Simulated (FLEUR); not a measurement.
**Energy of Bi along an even scaling of the cell**

System: Bi (2 atoms in the cell).
Method: Kohn-Sham DFT of a periodic cell, LDA, all-electron, no spin polarisation (FLEUR MaX-R8.1 (later development tree)).

The 5 runs differ only in the geometry, by an even scaling of the cell at fixed fractional positions. The structure derives from a Materials Project entry.

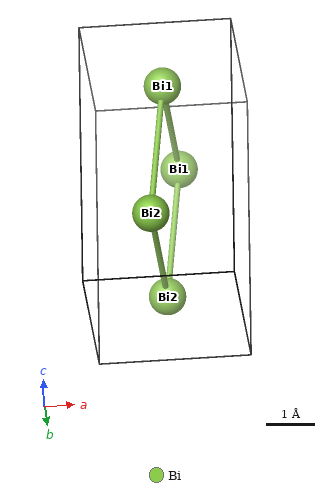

Figure 1. The structure of run 3 (ball-and-stick view of the cell of the calculation, seen at an oblique angle; atoms are numbered from 1 in the order of the input). An atom can appear more than once, as a periodic image.

### Input of run 3
```
<?xml version="1.0" encoding="UTF-8" standalone="no"?>
<fleurInput fleurInputVersion="0.39">
   <comment>
      Bi                                                                                                  
   </comment>
   <calculationSetup>
      <cutoffs Kmax="4.1" Gmax="12.7" GmaxXC="12.7" numbands="0"/>
      <scfLoop itmax="60" minDistance="0.00001" maxIterBroyd="15" imix="Anderson" alpha="0.05" precondParam="0.0" spinf="2.0" sdNocoIR="T"/>
      <coreElectrons ctail="T" frcor="F" kcrel="0" coretail_lmax="0"/>
      <xcFunctional name="vwn" relativisticCorrections="F"/>
      <magnetism jspins="1"/>
      <soc l_soc="F" theta="0.0" phi="0.0" spav="F"/>
      <expertModes spex="0" secvar="F"/>
      <geometryOptimization l_f="F" forcealpha="1.0" forcemix="BFGS" epsdisp="0.00001" epsforce="0.00001"/>
      <ldaU l_linMix="F" mixParam="0.05" spinf="1.0"/>
   </calculationSetup>
   <cell>
      <bzIntegration valenceElectrons="42.0" mode="hist" fermiSmearingEnergy="0.00183747">
         <kPointListSelection listName="default-1"/>
         <!-- k-points included here -->
         <xi:include xmlns:xi="http://www.w3.org/2001/XInclude" href="kpts.xml"> </xi:include>
      </bzIntegration>
      <!-- symmetry operations included here -->
      <xi:include xmlns:xi="http://www.w3.org/2001/XInclude" href="sym.xml"> </xi:include>
      <bulkLattice scale="1.0">
         <bravaisMatrix>
            <row-1>    6.1196441933502763     0.0000000000000000     0.0000000000000000</row-1>
            <row-2>    0.0000000000000000     6.0880235459470775     0.0000000000000000</row-2>
            <row-3>   -0.1520376872647498     0.0000000000000000    12.1771849870785758</row-3>
         </bravaisMatrix>
      </bulkLattice>
   </cell>
   <atomSpecies>
      <species name="Bismuth (Bi)" element="Bi" atomicNumber="83">
         <mtSphere radius="2.66" gridPoints="879" logIncrement="0.015"/>
         <atomicCutoffs lmax="10" lnonsphr="10"/>
         <electronConfig flipSpins="F">
            <coreConfig>(1s1/2) (2s1/2) (2p1/2) (2p3/2) (3s1/2) (3p1/2) (3p3/2) (4s1/2) (3d3/2) (3d5/2) (4p1/2) (4p3/2) (5s1/2) (4d3/2) (4d5/2) (4f5/2) (4f7/2)</coreConfig>
            <valenceConfig>(5p1/2) (5p3/2) (6s1/2) (5d3/2) (5d5/2) (6p1/2) (6p3/2)</valenceConfig>
            <stateOccupation state="(6p1/2)" spinUp="0.500000" spinDown="0.500000"/>
            <stateOccupation state="(6p3/2)" spinUp="1.000000" spinDown="1.000000"/>
         </electronConfig>
         <energyParameters s="6" p="6" d="5" f="5"/>
         <lo type="SCLO" l="1" n="5" eDeriv="0"/>
         <lo type="SCLO" l="1" n="5" eDeriv="1"/>
         <lo type="SCLO" l="0" n="6" eDeriv="2"/>
         <lo type="SCLO" l="2" n="5" eDeriv="2"/>
         <lo type="SCLO" l="3" n="5" eDeriv="2"/>
      </species>
   </atomSpecies>
   <atomGroups>
      <atomGroup species="Bismuth (Bi)">
         <relPos label="                   1">-.4557527500 .0000000000 -.2504221100</relPos>
         <relPos label="                   2">.4557527500 .0000000000 .2504221100</relPos>
         <force calculate="T" relaxXYZ="TTT"/>
      </atomGroup>
   </atomGroups>
   <output dos="F" band="F" slice="F">
      <checks vchk="F" cdinf="F"/>
      <bandDOS minEnergy="-.5*Htr" maxEnergy="0.5*Htr" sigma="0.015" storeEVData="T"/>
      <vacuumDOS vacdos="F" integ="F" star="F" nstars="0" locx1="0.0" locy1="0.0" locx2="0.0" locy2="0.0" nstm="0" tworkf="0.0"/>
      <unfoldingBand unfoldBand="F" supercellX="1" supercellY="1" supercellZ="1"/>
      <plotting iplot="0" polar="F">
         <plot TwoD="T" vec1="  1.0  0.0  0.0" vec2="  0.0  1.0  0.0" vec3="  0.0  0.0  1.0" zero="  0.0  0.0  0.0" file="plot"/>
      </plotting>
      <chargeDensitySlicing numkpt="0" minEigenval="0.0" maxEigenval="0.0" nnne="0" pallst="F"/>
      <specialOutput eonly="F"/>
      <moessbauerParams electricFieldGradient="T" isomerShift="T" coreHyperfine="T" valenceHyperfine="T"/>
      <magneticCircularDichroism mcd="F" energyLo="-10.0" energyUp="0.0"/>
   </output>
  <!-- We include the file relax.xml here to enable relaxations (see documentation) -->
  <xi:include xmlns:xi="http://www.w3.org/2001/XInclude" href="relax.xml"> <xi:fallback/> </xi:include>
</fleurInput>
```

Run 4 has the same physical settings and fractional positions; its lattice vectors (Å) are:
```
   3.280991    0.000000    0.000000
   0.000000    3.264038    0.000000
  -0.081514    0.000000    6.528687
```

### Results, with one run withheld

```csv
run,volume per atom (Å³),"free energy per atom, from the lowest run given (meV)"
1,31.597,4.90
2,32.270,0.00
3,33.614,5.33
4,34.959,?
5,35.631,43.35
```

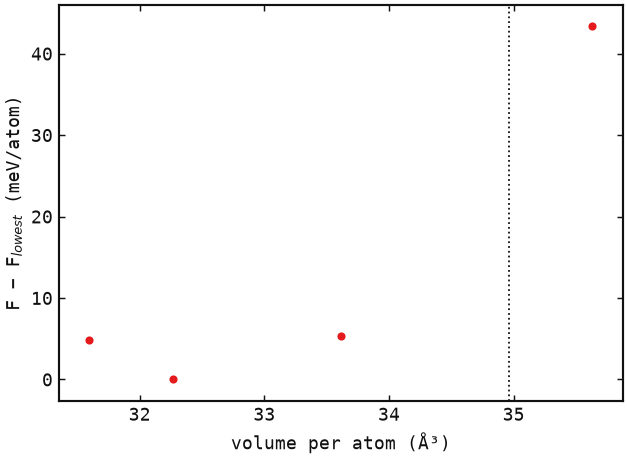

Figure 2. Free energy per atom of the runs given; the dotted line marks run 4.

Estimate the energy of run 4 from the others.

A quadratic polynomial in V^(−2/3) (the Birch–Murnaghan form), fitted to the 4 runs given, misses them by at most 0.07 meV per atom. With x = V^(−2/3) − 0.09677 Å⁻², it reads F = 1.8747 − 3482.4 x + 1.3374e+06 x² (meV per atom). At run 4 it gives 27.17 meV per atom, and the run itself gives 27.27. The fit has its minimum at 32.560 Å³ per atom, where V d²F/dV² gives 56.3 GPa. Cell shape and fractional positions are held, so this is the stiffness under even scaling; the relaxed bulk modulus wasn't computed.

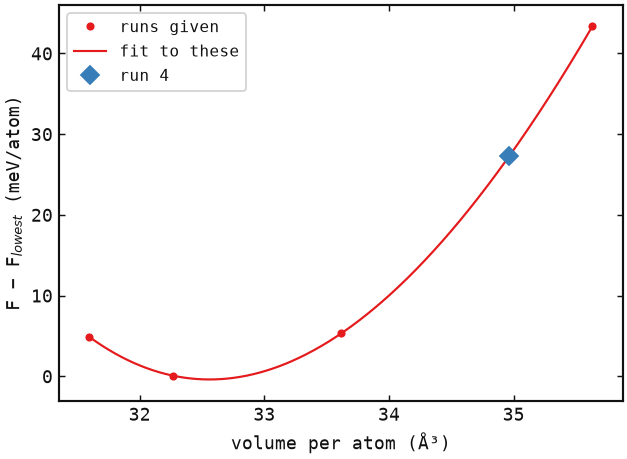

Figure 3. The fit and the withheld run.

### Output (run 4)
```
Welcome to FLEUR        (www.flapw.de)
      MaX-Release 8.1          (www.max-centre.eu)

 ========== k-point set info ==========
 Selected k-point list: default-1
 k-point list type: mesh
 8 x 8 x 4
 Number of k points: 90

 ------------Calculation Setup---------------------------
 Number of MPI-tasks      :            1
 Number of PE/node        :            1
 Number of OMP-threads    :            1
 Most efficient MPI parallelization for:
           1           2           3           5           6           9          10          15          18          30          45          90
 Additional eigenvalue parallelization possible
 Number of basis functions:          638
 Approximate size of matrices (H+S) per k-point:         0.006 GB
 --------------------------------------------------------

 Iteration:     1   Distance:      11.64785012 me/bohr^3

 Iteration:     2   Distance:      10.97097700 me/bohr^3

 Iteration:     3   Distance:       3.23508252 me/bohr^3

 Iteration:     4   Distance:       0.22908725 me/bohr^3

 Iteration:     5   Distance:       0.21133561 me/bohr^3

 Iteration:     6   Distance:       0.07265948 me/bohr^3

 Iteration:     7   Distance:       0.03073379 me/bohr^3

 Iteration:     8   Distance:       0.00550157 me/bohr^3

 Iteration:     9   Distance:       0.00120802 me/bohr^3

 Iteration:    10   Distance:       0.00028015 me/bohr^3

 Iteration:    11   Distance:       0.00013254 me/bohr^3

 Iteration:    12   Distance:       0.00004704 me/bohr^3

 Iteration:    13   Distance:       0.00000249 me/bohr^3

 ********************************************************************
 Run finished successfully
 Stop message:
   all done
 ********************************************************************
```

Notes: Spin–orbit coupling is left out, which matters for Bi.

Wall-clock times with 2 atoms in the input: LDA equation of state (4 runs), 72 to 85 s each; LDA band structure, 80 s. They ran on one thread of AMD EPYC 9R45 (Zen 5). Launch command of the longest: `inpgen -f crystal.txt -profile fastHighL; fleur_MPI`. This isn't a like-for-like benchmark. The hosts were shared, so the times are rough.
